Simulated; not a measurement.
# CH₃BS: a spread of methods and bases

How do the results and run time of CH₃BS respond when the settings are drawn wide?

Program: an electronic-structure code, Gaussian basis. Level of theory: the settings change from run to run. These are calculated values, not measurements.

**1. The molecule**

The geometry comes from an earlier relaxation with PBE0-D4 in a triple-zeta def2 set; it is a stationary point.

SMILES `B1CS1`, 6 atoms, charge 0, spin multiplicity 1.

Atoms are counted from 1 here; the program's logs count them from 0.

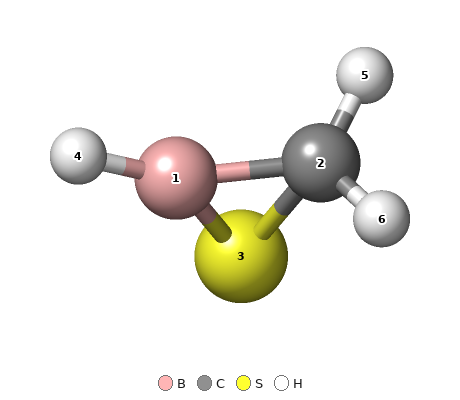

The structure; boron pink, carbon grey, sulfur yellow, hydrogen white; atoms are numbered from 1 in the order of the file.

**2. PBEsol/def2-TZVPD**

This run has high accuracy.

in.yaml

```yaml
crystal:
  periodic: [false, false, false]
  atoms:
    - {symbol: B, position_ang: [-0.479901, -0.723546, -0.240793]}
    - {symbol: C, position_ang: [0.229475, 0.595165, 0.079274]}
    - {symbol: S, position_ang: [0.993062, -1.010134, 0.634562]}
    - {symbol: H, position_ang: [-1.397432, -1.281263, -0.734767]}
    - {symbol: H, position_ang: [0.803997, 1.123231, -0.676683]}
    - {symbol: H, position_ang: [-0.107100, 1.232547, 0.892208]}
basis:
  gaussian: {orbitals: def2-TZVPD}
hamiltonian: {xc: {name: PBEsol}}
accuracy: high
output: {forces: true}
```

Launch:

```console
dft run in.yaml --threads 2 --pin off --events-out ev --progress --plain --max-ram 4352MiB
```

What it wrote:

```text
Functional definition: PBEsol
  name "PBEsol"
  cite "Perdew et al., Phys. Rev. Lett. 100, 136406 (2008) doi:10.1103/PhysRevLett.100.136406"
  cite "Perdew, Burke & Ernzerhof, Phys. Rev. Lett. 77, 3865 (1996) doi:10.1103/PhysRevLett.77.3865"
  parent pbesol
  exchange = pbesol_x
  correlation = pbesol_c
2364 factors; integrals over basis functions are off by at most 3.6e-9 eV
mean field evaluation 1: about -12553.5911 eV, gradient 6.8e1 eV
mean field evaluation 2: about -12514.1185 eV, gradient 1.3e2 eV
mean field evaluation 4: about -12564.7351 eV, gradient 1.4e1 eV
mean field evaluation 8: about -12565.3097 eV, gradient 7.8e-1 eV
mean field evaluation 16: about -12565.3115 eV, gradient 4.3e-5 eV
mean field -12565.31151079 eV, -461.7666809477 hartree, gradient 5.6e-8 eV, S^2 0.000000; 0 other end points of the search recorded, 0 dependent functions left out
the calculation of the forces begins
reference -12565.31151595 eV, -461.7666811370 hartree; 15, 15 occupied and 132, 132 virtual orbitals, 2364 factors
Total energy: -12565.31151595 eV, -461.7666811370 hartree
Atom 0 at    -0.479901    -0.723546    -0.240793 Å, force     0.034474     0.063534     0.015593 eV/Å
Atom 1 at     0.229475     0.595165     0.079274 Å, force    -0.078303    -0.175504    -0.033244 eV/Å
Atom 2 at     0.993062    -1.010134     0.634562 Å, force     0.162971    -0.155811     0.105498 eV/Å
Atom 3 at    -1.397432    -1.281263    -0.734767 Å, force    -0.200519    -0.142499    -0.106517 eV/Å
Atom 4 at     0.803997     1.123231    -0.676683 Å, force     0.192134     0.186969    -0.251453 eV/Å
Atom 5 at    -0.107100     1.232547     0.892208 Å, force    -0.110758     0.223311     0.270123 eV/Å
Dipole moment:    -0.067127     0.177612    -0.051358 e Å
```

Run time: 8 s. Hardware: 2 threads of Arm Neoverse V1, shared host; peak memory 0.44 GiB.

Largest force 0.368 eV/Å, dipole 0.94 D.

**3. rPW86-PBE/cc-pVTZ-DK**

Set apart from the defaults: atoms shaken by 0.08 Å, rVV10 dispersion.

in.yaml

```yaml
crystal:
  periodic: [false, false, false]
  atoms:
    - {symbol: B, position_ang: [-0.265545, -0.808171, -0.351455]}
    - {symbol: C, position_ang: [0.116628, 0.558797, 0.006649]}
    - {symbol: S, position_ang: [0.867139, -0.984144, 0.544289]}
    - {symbol: H, position_ang: [-1.438682, -1.289181, -0.961611]}
    - {symbol: H, position_ang: [0.827478, 1.024690, -0.754104]}
    - {symbol: H, position_ang: [0.074097, 1.170903, 0.812170]}
basis:
  gaussian: {orbitals: cc-pVTZ-DK}
hamiltonian: {xc: {name: rPW86-PBE}, dispersion: rvv10}
output: {forces: true}
```

Launched as before.

What it wrote:

```text
Functional definition: rPW86-PBE+rVV10
  name "rPW86-PBE+rVV10"
  cite "Murray, Lee & Langreth, J. Chem. Theory Comput. 5, 2754 (2009) doi:10.1021/ct900365q"
  cite "Perdew, Burke & Ernzerhof, Phys. Rev. Lett. 77, 3865 (1996) doi:10.1103/PhysRevLett.77.3865"
  cite "Vydrov & Van Voorhis, J. Chem. Phys. 133, 244103 (2010) doi:10.1063/1.3521275"
  cite "Sabatini, Gorni & de Gironcoli, Phys. Rev. B 87, 041108(R) (2013) doi:10.1103/PhysRevB.87.041108"
  parent "pbe"
  exchange = rpw86_x
  correlation = pbe_c + rvv10(6.3, 0.0093)
828 factors; their error is unknown
mean field evaluation 1: about -12622.7495 eV, gradient 7.6e1 eV
mean field evaluation 2: about -12581.2050 eV, gradient 1.3e2 eV
mean field evaluation 4: about -12636.5182 eV, gradient 1.2e1 eV
mean field evaluation 8: about -12636.9805 eV, gradient 1.7e-1 eV
mean field evaluation 16: about -12636.9538 eV, gradient 1.0e-3 eV
mean field -12636.95382389 eV, -464.3994873929 hartree, gradient 3.7e-5 eV, S^2 0.000000; 0 other end points of the search recorded, 0 dependent functions left out
the calculation of the forces begins
reference -12636.95391290 eV, -464.3994906639 hartree; 15, 15 occupied and 121, 121 virtual orbitals, 828 factors
Total energy: -12636.95391290 eV, -464.3994906639 hartree
Relativity: scalar
Atom 0 at    -0.265545    -0.808171    -0.351455 Å, force   -15.702309    -0.728938    -9.758454 eV/Å
Atom 1 at     0.116628     0.558797     0.006649 Å, force     2.941742     2.045750    -3.327576 eV/Å
Atom 2 at     0.867139    -0.984144     0.544289 Å, force    12.134754    -3.672415     8.930494 eV/Å
Atom 3 at    -1.438682    -1.289181    -0.961611 Å, force     2.782491     0.611427     1.105412 eV/Å
Atom 4 at     0.827478     1.024690    -0.754104 Å, force    -0.896633    -0.115353     0.713145 eV/Å
Atom 5 at     0.074097     1.170903     0.812170 Å, force    -1.260044     1.859529     2.336980 eV/Å
Dipole moment:     0.168532     0.156723     0.088002 e Å
```

Run time: 4.6 s. Hardware: 2 threads of Arm Neoverse V1, shared host.

Largest force 18.502 eV/Å, dipole 1.18 D.

**4. wB97X-V/cc-pVTZ-DK**

This run has atoms shaken by 0.03 Å, density fitting with cc-pVTZ-jkfit.

in.yaml

```yaml
crystal:
  periodic: [false, false, false]
  atoms:
    - {symbol: B, position_ang: [-0.468898, -0.710752, -0.215236]}
    - {symbol: C, position_ang: [0.209046, 0.596571, 0.062830]}
    - {symbol: S, position_ang: [0.962411, -0.988727, 0.625552]}
    - {symbol: H, position_ang: [-1.394306, -1.313327, -0.758391]}
    - {symbol: H, position_ang: [0.773940, 1.163934, -0.735967]}
    - {symbol: H, position_ang: [-0.131896, 1.261571, 0.910727]}
basis:
  gaussian: {orbitals: cc-pVTZ-DK, fitting: {mean_field: cc-pVTZ-jkfit}}
hamiltonian: {xc: {name: wB97X-V}}
```

The command is unchanged.

What it wrote:

```text
Functional definition: wB97X-V
  name "wB97X-V"
  cite "Mardirossian & Head-Gordon, Phys. Chem. Chem. Phys. 16, 9904 (2014) doi:10.1039/C3CP54374A"
  cite "Becke, J. Chem. Phys. 107, 8554 (1997) doi:10.1063/1.475007"
  cite "Vydrov & Van Voorhis, J. Chem. Phys. 133, 244103 (2010) doi:10.1063/1.3521275"
  parameter omega = 0.3/bohr
  parameter cx = 0.167
  parameter cx1 = 0.603
  parameter cx2 = 1.194
  parameter css0 = 0.556
  parameter css1 = -0.257
  parameter cos0 = 1.219
  parameter cos1 = -1.850
  parameter b = 6.0
  parameter c = 0.01
  exchange = spin_sum(e_x_unif_sr(omega)*poly(b97_u_x, 1 - cx, cx1, cx2)) + cx*exact_x_sr(omega) + exact_x_lr(omega)
  correlation = spin_sum(e_c_pw_same_spin*poly(b97_u_same, css0, css1))
      + integral(e_c_pw_opposite_spin*poly(b97_u_opposite, cos0, cos1)) + vv10(b, c)
369 factors; integrals over basis functions are off by at most 6.9e-1 eV
369 factors; integrals over basis functions are off by at most 5.7e-7 eV
mean field evaluation 1: about -12624.5288 eV, gradient 2.6e1 eV
mean field evaluation 2: about -12625.1296 eV, gradient 2.1e1 eV
mean field evaluation 4: about -12626.1746 eV, gradient 9.1e-1 eV
mean field evaluation 8: about -12626.1817 eV, gradient 1.5e-2 eV
mean field -12626.18168153 eV, -464.0036184630 hartree, gradient 6.9e-5 eV, S^2 0.000000; 0 other end points of the search recorded, 0 dependent functions left out
reference -12626.18167992 eV, -464.0036184037 hartree; 15, 15 occupied and 121, 121 virtual orbitals, 369 factors
Total energy: -12626.18167992 eV, -464.0036184037 hartree
Relativity: scalar
```

Wall time 3.3 s (2 threads of Arm Neoverse V1, shared host).

**5. RPBE/def2-TZVPP**

Options: atoms shaken by 0.03 Å, a grid of angular degree 23, D3(BJ) with three-body dispersion.

in.yaml

```yaml
crystal:
  periodic: [false, false, false]
  atoms:
    - {symbol: B, position_ang: [-0.491599, -0.721366, -0.230059]}
    - {symbol: C, position_ang: [0.251903, 0.546979, 0.091748]}
    - {symbol: S, position_ang: [0.959324, -1.000885, 0.686414]}
    - {symbol: H, position_ang: [-1.411840, -1.262828, -0.753834]}
    - {symbol: H, position_ang: [0.799006, 1.114634, -0.677058]}
    - {symbol: H, position_ang: [-0.162296, 1.248769, 0.888217]}
basis:
  gaussian: {orbitals: def2-TZVPP, final_grid: {core_spheres: 8, valence_spheres: 7, degree: 23}}
hamiltonian: {xc: {name: RPBE}, dispersion: d3bjatm}
output: {forces: true}
```

Same command.

What it wrote:

```text
Functional definition: RPBE
  name "RPBE"
  cite "Hammer, Hansen & Nørskov, Phys. Rev. B 59, 7413 (1999) doi:10.1103/PhysRevB.59.7413"
  cite "Perdew, Burke & Ernzerhof, Phys. Rev. Lett. 77, 3865 (1996) doi:10.1103/PhysRevLett.77.3865"
  parameter kappa = 0.804
  parameter beta = 0.06672455060314922
  exchange = rpbe_x(kappa = kappa, mu = beta*pi^2/3)
  correlation = pbe_c(beta = beta)
810 factors; their error is unknown
mean field evaluation 1: about -12586.1942 eV, gradient 6.7e1 eV
mean field evaluation 2: about -12552.1672 eV, gradient 1.2e2 eV
mean field evaluation 4: about -12597.1207 eV, gradient 1.0e1 eV
mean field evaluation 8: about -12597.4241 eV, gradient 1.9e-1 eV
mean field evaluation 16: about -12597.4088 eV, gradient 4.8e-4 eV
mean field -12597.40878876 eV, -462.9462341564 hartree, gradient 1.8e-5 eV, S^2 0.000000; 0 other end points of the search recorded, 0 dependent functions left out
the calculation of the forces begins
reference -12597.40882322 eV, -462.9462354229 hartree; 15, 15 occupied and 131, 131 virtual orbitals, 810 factors
Total energy: -12598.09948015 eV, -462.9716165968 hartree
Atom 0 at    -0.491599    -0.721366    -0.230059 Å, force    -0.687004    -0.745618    -0.431661 eV/Å
Atom 1 at     0.251903     0.546979     0.091748 Å, force    -0.662666     2.786139     0.479764 eV/Å
Atom 2 at     0.959324    -1.000885     0.686414 Å, force     0.720455    -1.030923     0.498201 eV/Å
Atom 3 at    -1.411840    -1.262828    -0.753834 Å, force     0.062574    -0.011624     0.065826 eV/Å
Atom 4 at     0.799006     1.114634    -0.677058 Å, force     0.049577    -0.232821     0.159062 eV/Å
Atom 5 at    -0.162296     1.248769     0.888217 Å, force     0.517064    -0.765152    -0.771192 eV/Å
Dipole moment:    -0.069472     0.160467    -0.057379 e Å
```

It took 0.95 s on 2 threads of Arm Neoverse V1, shared host.

Largest force 2.904 eV/Å, dipole 0.88 D.

**6. r2SCAN0/cc-pVDZ**

Options: charge +1, multiplicity 2, coordinates scaled by 1.12, a grid of angular degree 11, D4 dispersion, high accuracy.

in.yaml

```yaml
crystal:
  periodic: [false, false, false]
  atoms:
    - {symbol: B, position_ang: [-0.537489, -0.810372, -0.269688]}
    - {symbol: C, position_ang: [0.257012, 0.666584, 0.088787]}
    - {symbol: S, position_ang: [1.112230, -1.131350, 0.710710]}
    - {symbol: H, position_ang: [-1.565124, -1.435014, -0.822939]}
    - {symbol: H, position_ang: [0.900476, 1.258018, -0.757885]}
    - {symbol: H, position_ang: [-0.119952, 1.380452, 0.999272]}
basis:
  gaussian: {orbitals: cc-pVDZ, final_grid: {core_spheres: 5, valence_spheres: 4, degree: 11}}
total_charge: 1
magnetization: {spin_polarized: true, initial_magnetization: 1}
hamiltonian: {xc: {name: r2SCAN0}, dispersion: d4}
accuracy: high
output: {forces: true}
```

The command is unchanged.

What it wrote:

```text
Functional definition: r2SCAN0
  name "r2SCAN0"
  cite "Bursch, Neugebauer, Ehlert & Grimme, J. Chem. Phys. 156, 134105 (2022) doi:10.1063/5.0086040"
  cite "Furness, Kaplan, Ning, Perdew & Sun, J. Phys. Chem. Lett. 11, 8208 (2020) doi:10.1021/acs.jpclett.0c02405"
  cite "Furness, Kaplan, Ning, Perdew & Sun, J. Phys. Chem. Lett. 11, 9248 (2020) doi:10.1021/acs.jpclett.0c03077"
  parent r2scan
  parameter a = 0.25
  parameter k0 = 0.174
  parameter k1 = 0.065
  parameter a1 = 4.9479
  exchange = (1 - a)*r2scan_x(k0 = k0, k1 = k1, a1 = a1) + a*exact_x
  correlation = r2scan_c
1394 factors; integrals over basis functions are off by at most 3.6e-9 eV
mean field evaluation 1: about -12578.0089 eV, gradient 3.3e1 eV
mean field evaluation 2: about -12561.9167 eV, gradient 5.4e1 eV
mean field evaluation 4: about -12583.8082 eV, gradient 3.6e0 eV
mean field evaluation 8: about -12583.9717 eV, gradient 3.4e-1 eV
mean field evaluation 16: about -12583.9732 eV, gradient 4.9e-3 eV
mean field evaluation 32: about -12583.9732 eV, gradient 1.3e-7 eV
mean field -12583.97322983 eV, -462.4524864728 hartree, gradient 6.6e-8 eV, S^2 0.760931; 1 other end points of the search recorded, 0 dependent functions left out
the calculation of the forces begins
reference -12583.97323097 eV, -462.4524865146 hartree; 15, 14 occupied and 46, 47 virtual orbitals, 1394 factors
Total energy: -12583.99370424 eV, -462.4532388935 hartree
Atom 0 at    -0.537489    -0.810372    -0.269688 Å, force     0.084686     2.424655    -0.119765 eV/Å
Atom 1 at     0.257012     0.666584     0.088787 Å, force    -1.200551    -1.594072    -0.586120 eV/Å
Atom 2 at     1.112230    -1.131350     0.710710 Å, force    -0.991726     1.637361    -0.690009 eV/Å
Atom 3 at    -1.565124    -1.435014    -0.822939 Å, force     2.218046     1.135636     1.208948 eV/Å
Atom 4 at     0.900476     1.258018    -0.757885 Å, force    -1.248334    -1.658637     2.147982 eV/Å
Atom 5 at    -0.119952     1.380452     0.999272 Å, force     1.137879    -1.944944    -1.961037 eV/Å
Dipole moment:    -0.276054     0.210022    -0.174946 e Å
```

Run time: 2.6 s. Hardware: 2 threads of Arm Neoverse V1, shared host.

Largest force 2.987 eV/Å, ⟨S²⟩ 0.761.

(Continued in part 2 of 2.)
